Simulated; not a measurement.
## Electronic structure of HfO$_{2}$ in real space

The calculation's input:

```
crystal:
  lattice:
    - [0.0, 2.7043908903, 2.4555869284]
    - [2.7043908903, 0.0, 2.4555869284]
    - [2.7043908903, 2.7043908903, 0.0]
  atoms:
    - { symbol: Hf, position: [0.0, 0.0, 0.0] }
    - { symbol: O, position: [0.25, 0.25, 0.25] }
    - { symbol: O, position: [0.75, 0.75, 0.75] }
basis:
  ecutwfc: 520.0
kpoints:
  mp_grid: { grid: [8, 8, 8] }
hamiltonian:
  xc: pbesol
scf:
  occupations: { method: gaussian, width: 0.05 }
output:
  forces: true
  stress: true
  eigenvalues: true
  write_density: true
  write_potential: true
  elf: true
  volumetric_format: npy
```

Command:

```sh
dft run input.yaml --threads 1 --pin off --max-ram 2048MiB --backend cpu --events-out ev --progress --plain --runs-dir out
```

Below, planes, directions and counts refer to the conventional cell (a = 3.82 Å, b = 3.82 Å, c = 4.91 Å, α = 90.00°, β = 90.00°, γ = 90.00°).

Space group I4/mmm; computed pressure about −23 GPa in this cell.

All numbers below come from DFT PBEsol, scalar-relativistic, plane waves, PAW.

In a PAW calculation such maps are meaningful between the atoms, not at the nuclei.

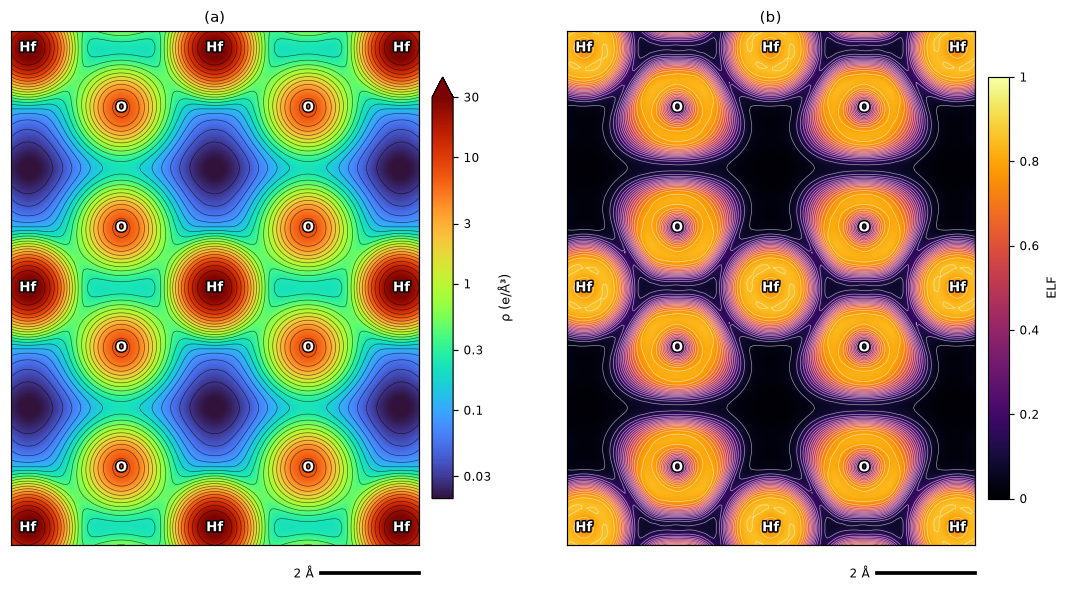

Figure 1. (a) valence charge density (pseudo); (b) electron localisation function on the (100) plane of the conventional cell.

Read the bonding off the picture.

Answer. The section cuts through Hf and O sites. Hf–O (2.27 Å): ρ is about 0.48 e/Å³ halfway; the ELF peaks at about 0.85 in the valence shell of O, 0.7 Å from its nucleus, and drops to about 0.15 between the two atoms (no localised pair shows between them). Between the atoms the lowest density in this plane is 0.02 e/Å³. The features right at Hf lie inside the PAW spheres, where the map follows smoothed inner orbitals and isn't to be read closely.

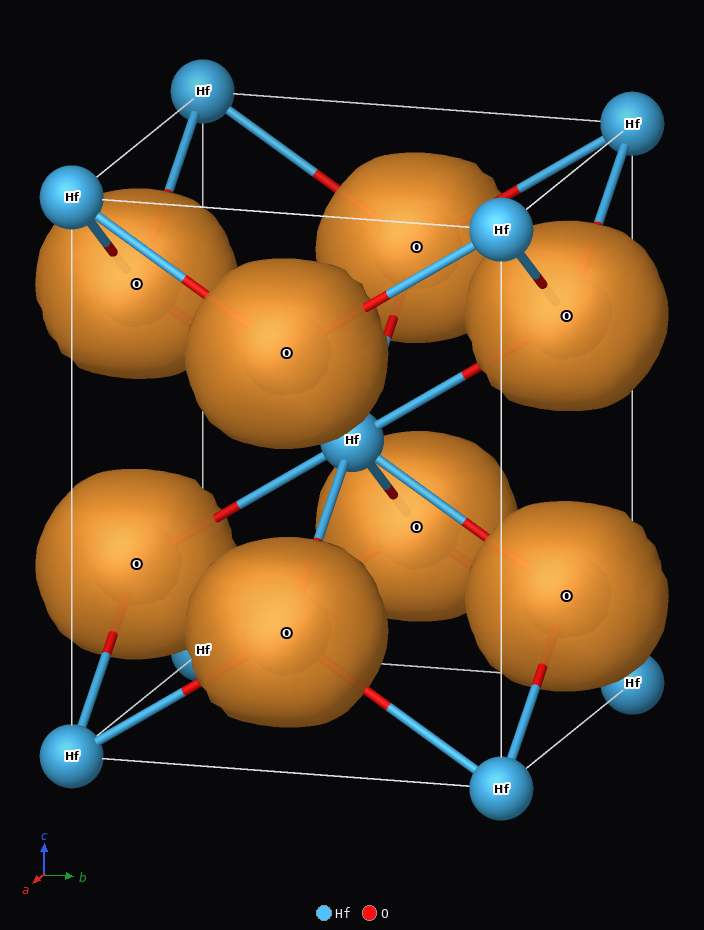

Figure 2. Isosurface of the ELF at 0.7 (orange), seen at an oblique angle. Only the valence region is drawn (cores and ρ < 0.01 e/Å³ removed). Sticks mark near contacts.

Describe the localisation domains.

Answer. At this value the surface marks out four regions wrapped around O (the valence shell of each), counted in one cell of 6 atoms. Any copies at cell faces, edges or corners count once.

Metal or insulator at this level of theory?

Answer. It is gapped, with a Kohn–Sham gap of 2.4 eV on the k-point mesh, an upper bound to the gap of this method.

Cost: the PBEsol single point behind this (3 atoms in its input) took 1.5 s on one thread of AMD EPYC 9R45 (Zen 5), with a peak memory of 0.42 GiB. The host was shared with other jobs. The program was a development build.
